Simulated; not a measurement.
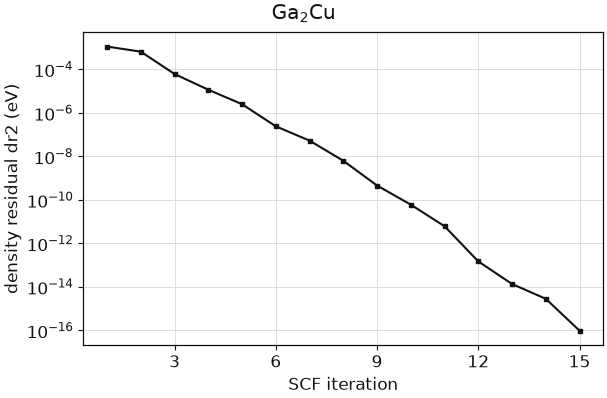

The plot shows the SCF iterations of a calculation: density residual dr2. The starting density is a sum of atomic densities corrected by a trained network.

Ga₂Cu (3 atoms in the cell), run with an electronic-structure code.

```
crystal:
  lattice:
    - [2.8605513987, 0.0, 0.0]
    - [0.0, 2.8605513987, 0.0]
    - [0.0, 0.0, 5.8490101353]
  atoms:
    - { symbol: Ga, position: [0.5, 0.5, 0.282984526] }
    - { symbol: Ga, position: [0.5, 0.5, 0.717015474] }
    - { symbol: Cu, position: [0.0, 0.0, 0.0] }
basis:
  ecutwfc: 420
kpoints:
  mp_grid: { grid: [16, 16, 8] }
hamiltonian:
  xc: pbe
scf:
  occupations: { method: gaussian, width: 0.1 }
  convergence: { dr2_threshold: 1.0e-16 }
  max_iter: 75
output:
  forces: true
  eigenvalues: true
  stress: true
```

Command:
```bash
dft run input.yaml --threads 1 --pin off --max-ram 2560MiB --backend cpu --events-out ev --progress --plain --runs-dir out
```

Was self-consistency reached?

Answer. It converged, after 15 iterations. The residual falls at every step.

Is anything amiss with this input?

Answer. The input holds an odd setting (a threshold meant to be out of reach), but it does no harm here.

The run behind this (3 atoms in its input) took 9.3 s on one thread of AMD EPYC 9R45 (Zen 5), with a peak memory of 0.52 GiB. The host was shared, so the time is rough. The program was a development build.
